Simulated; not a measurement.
## Run report: Ti$_{3}$AlC$_{2}$, single-point calculation

- system: Ti$_{3}$AlC$_{2}$ (P6₃/mmc, 12 atoms in the cell)
- method: DFT r2SCAN, scalar-relativistic, plane waves, PAW, no spin polarisation

The structure derives from an entry of the Crystallography Open Database.

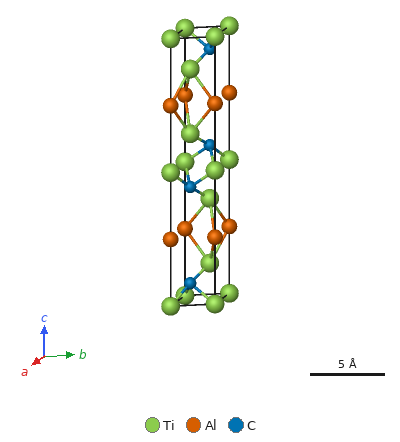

Fig. 1: The input geometry (ball-and-stick view of the cell of the calculation, seen slightly off an axis). An atom can appear more than once, as a periodic image.

### Summary

| quantity | value |
| --- | --- |
| outcome | converged |
| space group (tolerance 0.01 Å) | P6₃/mmc (194) |
| electrons treated | 94 |
| free energy | −17124.3414 eV |
| Fermi energy | 12.420 eV |
| gap on the k-point mesh | none (metallic) |
| pressure | −2.56 GPa |
| largest force (length of the vector) | 0.626 eV/Å |
| hardware | 2 threads of Intel Xeon (Granite Rapids), 32 GiB of memory available, shared host |
| wall time | 3.4 s (CPU time 6.2 s) |
| peak memory | 0.86 GiB |

### The input
```yaml
crystal:
  lattice:
    - [3.0719999825, 0.0, 0.0]
    - [-1.5359999912, 2.6604300253, 0.0]
    - [0.0, 0.0, 18.73]
  atoms:
    - { symbol: Ti, position: [0.0, 0.0, 0.0] }
    - { symbol: Ti, position: [0.0, 0.0, 0.5] }
    - { symbol: Ti, position: [0.3333333333, 0.6666666667, 0.129] }
    - { symbol: Ti, position: [0.6666666667, 0.3333333333, 0.629] }
    - { symbol: Ti, position: [0.3333333333, 0.6666666667, 0.371] }
    - { symbol: Ti, position: [0.6666666667, 0.3333333333, 0.871] }
    - { symbol: Al, position: [0.0, 0.0, 0.25] }
    - { symbol: Al, position: [0.0, 0.0, 0.75] }
    - { symbol: C, position: [0.3333333333, 0.6666666667, 0.5701] }
    - { symbol: C, position: [0.6666666667, 0.3333333333, 0.0701] }
    - { symbol: C, position: [0.3333333333, 0.6666666667, 0.9299] }
    - { symbol: C, position: [0.6666666667, 0.3333333333, 0.4299] }
basis:
  ecutwfc: 500
kpoints:
  mp_grid: { grid: [6, 6, 1] }
hamiltonian:
  xc: r2scan
scf:
  occupations: { method: gaussian, width: 0.1 }
output:
  forces: true
  stress: true
  eigenvalues: true
```

Launched with:
```bash
dft run input.yaml --threads 2 --pin off --max-ram 5120MiB --backend cpu --events-out ev --progress --plain --runs-dir out
```

### What the program printed
```
Engine: dft, x86_64-unknown-linux-gnu
Pseudopotentials: kind: paw
Pseudopotential: Ti, paw, valence charge 12, recommended cutoff 500 eV (meta_gga), Ti.paw
Pseudopotential: Al, paw, valence charge 3, recommended cutoff 500 eV (meta_gga), Al.paw
Pseudopotential: C, paw, valence charge 4, recommended cutoff 500 eV (meta_gga), C.paw
Functional definition: r2SCAN
  parameter k0 = 0.174
  parameter k1 = 0.065
  parameter a1 = 4.9479
  exchange = r2scan_x(k0 = k0, k1 = k1, a1 = a1)
  correlation = r2scan_c
Crystal: 12 atoms, lattice volume = 153.077 Å³
Basis set: ecut = 500 eV, 3909 PW (Γ), exchange–correlation on 96×96×576 points (64 copies of the dense FFT grid, shifted against one another)
Bands: 59, of which v1, the nominal top of the filled ones, is band 47 counted from 1 (46 counted from 0)
Symmetry: 24 space group operations
Space group: P63/mmc (ITA 194), of the structure as read, at distance tolerance 5.3e-5 Å
k-points: 7 of 36
Non-local potential: Ti, projectors of the file, l = 0: 3, l = 1: 2, l = 2: 3, l = 3: 1
Non-local potential: Al, projectors of the file, l = 0: 2, l = 1: 2, l = 2: 1
Non-local potential: C, projectors of the file, l = 0: 2, l = 1: 2, l = 2: 1
PAW form: soft (Blöchl's): semilocal exchange-correlation on the pseudo side does not see the compensation charge
PAW frozen core: Ti, regenerated for the run's functional (the file was generated under x = pbe(κ = 0.804, μ = 0.2195149727645171), c = pbe(β = 0.06672455060314922))
PAW frozen core: Al, regenerated for the run's functional (the file was generated under x = pbe(κ = 0.804, μ = 0.2195149727645171), c = pbe(β = 0.06672455060314922))
PAW frozen core: C, regenerated for the run's functional (the file was generated under x = pbe(κ = 0.804, μ = 0.2195149727645171), c = pbe(β = 0.06672455060314922))
PAW one-centre angular grid: Ti, 590 points (default); XC on 160 Gauss nodes
PAW one-centre angular grid: Al, 302 points (default); XC on 160 Gauss nodes
PAW one-centre angular grid: C, 302 points (default); XC on 239 of its mesh's 2573 points in the sphere
Initial density: superposition of atomic densities (neutral atoms: chi_scale 0, normalization atom), corrected by the library's trained network
Initial wavefunctions: pseudopotential atomic-orbital guess
Functional: x = r2scan, c = r2scan; τ floored in thin density (d = 2e-4 eV/Å³)
SCF iter   1: F=—  HF=-17124.128075 eV  |F-HF|=—  |Δ(HF+E_count)|=         —  Δρ=1.61e-2  dr2=4.65e-1  dr2_τ=6.14e-1  ethr=1.77e-3  ⟨swp⟩=5.3  Hψ=1649  notcnv=0  defer=1
preconditioner: auto → Kerker (q_TF=auto, 2.515 Å⁻¹)  [metal: Δε(μ)=0.120 eV  Ē_g=6.422 eV  σ=0.100 eV  W_gap=0.48  n_scr=44 (ndim 8)  ℏωp=20.4 eV  f_vac=0.000  D(μ)=4.19/eV (n_scr^D=12)]
SCF iter   2: F=—  HF=-17124.333081 eV  |F-HF|=—  |Δ(HF+E_count)|=   2.05e-1  Δρ=4.50e-3  dr2=2.80e-2  dr2_τ=9.10e-3  ethr=4.95e-4  ⟨swp⟩=3.4  Hψ=858  notcnv=0  defer=38
SCF iter   3: F=—  HF=-17124.338414 eV  |F-HF|=—  |Δ(HF+E_count)|=   5.33e-3  Δρ=2.70e-3  dr2=1.02e-2  dr2_τ=5.31e-4  ethr=2.98e-5  ⟨swp⟩=1.6  Hψ=392  notcnv=0  defer=38
SCF iter   4: F=—  HF=-17124.341964 eV  |F-HF|=—  |Δ(HF+E_count)|=   3.55e-3  Δρ=1.36e-3  dr2=8.70e-3  dr2_τ=2.58e-4  ethr=1.08e-5  ⟨swp⟩=2.0  Hψ=527  notcnv=0  defer=38
SCF iter   5: F=—  HF=-17124.341433 eV  |F-HF|=—  |Δ(HF+E_count)|=   5.32e-4  Δρ=3.98e-4  dr2=9.23e-4  dr2_τ=1.11e-5  ethr=9.25e-6  ⟨swp⟩=2.0  Hψ=440  notcnv=0  defer=38
SCF iter   6: F=—  HF=-17124.341413 eV  |F-HF|=—  |Δ(HF+E_count)|=   1.95e-5  Δρ=2.06e-4  dr2=1.48e-4  dr2_τ=9.41e-6  ethr=9.82e-7  ⟨swp⟩=2.0  Hψ=534  notcnv=0  defer=38
SCF iter   7: F=—  HF=-17124.341389 eV  |F-HF|=—  |Δ(HF+E_count)|=   2.42e-5  Δρ=8.66e-5  dr2=2.86e-5  dr2_τ=3.45e-7  ethr=1.57e-7  ⟨swp⟩=2.0  Hψ=425  notcnv=0  defer=38
SCF iter   8: F=—  HF=-17124.341366 eV  |F-HF|=—  |Δ(HF+E_count)|=   2.26e-5  Δρ=1.20e-5  dr2=2.42e-7  dr2_τ=1.09e-8  ethr=3.04e-8  ⟨swp⟩=2.0  Hψ=526  notcnv=0  defer=38
SCF iter   9: F=-17124.341366 eV  HF=-17124.341366 eV  |F-HF|=1.06e-9  |Δ(HF+E_count)|=   2.93e-8  Δρ=2.52e-6  dr2=9.08e-9  dr2_τ=5.29e-10  ethr=1.06e-10  ⟨swp⟩=10.6  Hψ=1698  notcnv=0
SCF 1 converged in 9 iterations: F = -17124.341366 eV  dr2 = 9.08e-9
  greatest PAW one-centre occupation: 1.001 electrons in one spin orbital (limit 2), on the Ti atom at site 0 (counted from 0), in its partial waves of l = 1
```

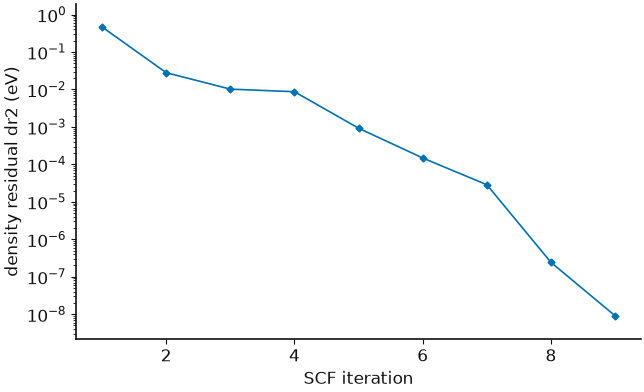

Fig. 2: Convergence of the self-consistent field: density residual dr2 against the SCF iteration. The residual falls at every step.

```
SCF converged after 9 iterations
Free energy (F): -17124.341366 eV
Harris-Foulkes:  -17124.341366 eV  (|F-HF|=1.06e-9)
Internal energy: -17124.318848 eV  (E = F + TS)
E sigma→0 (E₀):  -17124.330107 eV
Entropy (-TS):   -0.022518 eV (-1.877 meV/atom)
Fermi energy:    12.420230 eV
--- Per-component energies (eV) ---
  E_band       = -979.568866
  E_kinetic    = 2040.282343
  E_local      = -8524.267969  (includes V_loc(G=0)·N_el)
  E_nonlocal   = 157.521470
  E_hartree    = 3755.678703
  E_xc         = -827.955425
  E_vxc        = -1130.199354  (∫ρ·V_xc dr)
  E_paw        = -7684.076232  (= ΣΔE_a)
  E_vpaw       = -1104.923546  (= ΣTr[D̂ρ^β])
  E_aug_tail   = 0.000569  (compensation charges beyond the density's cutoff)
  E_vtau       = 70.658848  (kinetic-family band-sum trace: ∫τ·v_τ [+ j·A + Jᵃ·Aᵃ] dr)
  E_ewald      = -6039.762254
  E_core_change = -1.740054  (= ΣΔE_core)
  E_smearing   = -0.022518  (= −TS)
  E_closure    = 0.000000  (closes the sum)
  Σ components = -17124.341366   (vs F -17124.341366, Δ=0.00e0)
--- Forces (eV/Å), atoms counted from 1 ---
  atom   1  Ti     0.00000000    -0.00000000     0.00000000
  atom   2  Ti    -0.00000000    -0.00000000     0.00000000
  atom   3  Ti     0.00000000     0.00000000    -0.62573503
  atom   4  Ti    -0.00000000    -0.00000000    -0.62573503
  atom   5  Ti     0.00000000     0.00000000     0.62573503
  atom   6  Ti    -0.00000000    -0.00000000     0.62573503
  atom   7  Al    -0.00000000    -0.00000000    -0.00000000
  atom   8  Al     0.00000000     0.00000000     0.00000000
  atom   9  C      0.00000000     0.00000000     0.04352940
  atom  10  C     -0.00000000    -0.00000000     0.04352940
  atom  11  C      0.00000000     0.00000000    -0.04352940
  atom  12  C     -0.00000000    -0.00000000    -0.04352940
  max |Σ_I F_I| component: 1.50e-16 eV/Å
--- Stress (GPa, compression-positive) ---
       -1.544860       0.000000      -0.000000
        0.000000      -1.544860       0.000000
       -0.000000       0.000000      -4.576759
  P = ⅓ Tr σ = -2.5555 GPa (-25.555 kbar)
--- Band table (eV; the first three rows and the last of 7) ---
  k-point 0: bands = ["-46.7795", "-46.7795", "-46.6712", "-46.6712", "-46.6604", "-46.6604", "-22.2104", "-22.2093", "-21.9640", "-21.9612", "-21.7919", "-21.7919", "-21.7919", "-21.7919", "-21.7801", "-21.7784", "-21.6861", "-21.6861", "-21.6861", "-21.6861", "-21.6814", "-21.6814", "-21.6813", "-21.6813", "-0.3046", "-0.2775", "1.0754", "1.1552", "4.0647", "4.2997", "6.4623", "7.0846", "8.4942", "9.5706", "9.5706", "9.5723", "9.5723", "9.5742", "10.3431", "10.8019", "10.8019", "10.8069", "10.8069", "11.1834", "12.9086", "13.0778", "13.2222", "13.2222", "13.2320", "13.2320", "14.0547", "14.0547", "14.0781", "14.0781", "14.3010", "14.3010", "14.3505", "14.3505", "15.1625"]
  k-point 1: bands = ["-46.7656", "-46.7656", "-46.6594", "-46.6594", "-46.6509", "-46.6508", "-22.1763", "-22.1754", "-21.9849", "-21.9831", "-21.8551", "-21.8545", "-21.8181", "-21.8181", "-21.8067", "-21.8054", "-21.7712", "-21.7708", "-21.7463", "-21.7460", "-21.7069", "-21.7069", "-21.6963", "-21.6963", "0.1582", "0.1780", "1.3045", "1.3505", "4.6285", "4.7541", "7.0750", "7.5579", "8.2637", "8.9507", "9.3363", "9.7001", "9.7018", "9.7321", "9.8066", "9.9125", "10.6747", "10.6790", "10.8164", "11.1782", "12.4229", "12.4721", "12.8598", "13.1779", "13.3659", "13.5700", "13.5980", "13.6021", "14.0473", "14.0903", "14.2300", "14.4327", "14.4609", "14.5012", "15.1853"]
  k-point 2: bands = ["-46.7374", "-46.7374", "-46.6357", "-46.6357", "-46.6319", "-46.6319", "-22.1268", "-22.1266", "-22.1180", "-22.1174", "-21.9628", "-21.9626", "-21.9206", "-21.9192", "-21.8689", "-21.8689", "-21.8630", "-21.8616", "-21.7912", "-21.7904", "-21.7482", "-21.7482", "-21.7272", "-21.7272", "1.1783", "1.1838", "1.7085", "1.7168", "6.1474", "6.2415", "7.5062", "7.8173", "8.2070", "8.5197", "8.6734", "9.0218", "9.5426", "9.6604", "9.6641", "9.7129", "10.5685", "10.5772", "10.9253", "11.1409", "11.3401", "11.4692", "11.7827", "11.8738", "13.6293", "13.9871", "14.0807", "14.3546", "14.4654", "14.6131", "14.6527", "14.7422", "14.9795", "14.9877", "15.0045"]
  k-point 6: bands = ["-46.7160", "-46.7160", "-46.6179", "-46.6179", "-46.6179", "-46.6179", "-22.0964", "-22.0964", "-22.0962", "-22.0962", "-22.0602", "-22.0600", "-21.9419", "-21.9419", "-21.9416", "-21.9416", "-21.9208", "-21.9204", "-21.8427", "-21.8427", "-21.8415", "-21.8415", "-21.8083", "-21.8081", "2.0167", "2.0167", "2.0168", "2.0168", "7.7517", "7.7585", "8.4101", "8.4101", "8.4815", "8.4815", "8.8285", "8.8563", "9.3659", "9.3659", "9.5480", "9.5480", "9.8966", "9.9406", "10.7222", "10.7222", "10.9837", "10.9837", "11.3856", "11.4326", "12.6841", "12.6841", "14.3455", "14.4888", "14.4888", "14.6017", "14.7321", "14.7321", "15.0951", "15.3779", "15.3779"]
```

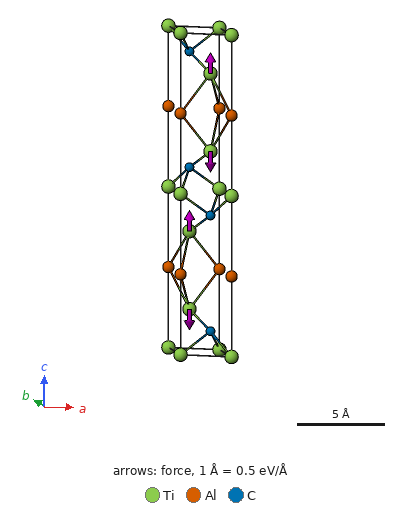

Fig. 3: Forces on the atoms as pink arrows (ball-and-stick view of the cell of the calculation, seen slightly off an axis); the smallest are left out. The largest act on Ti3, Ti4, Ti5, Ti6 (0.63 eV/Å). Atoms are counted from 1 in the order of the input and aren't labelled in the picture. The geometry is not a stationary point of this energy.

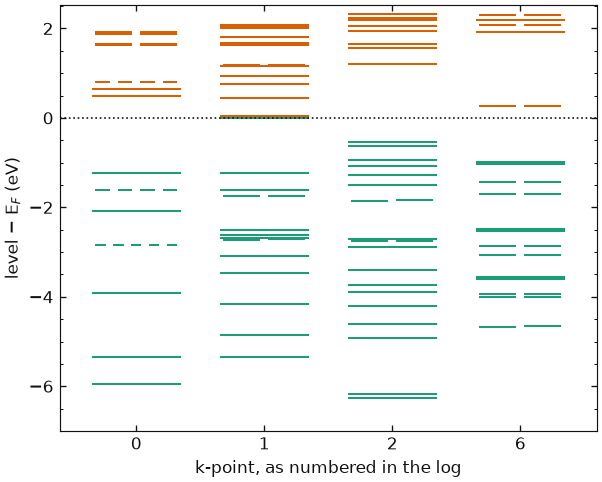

Fig. 4: Kohn–Sham levels near the Fermi level (dotted) at the few k-points that the log prints; levels within 0.02 eV of each other stand side by side. The system is metallic on the full mesh.
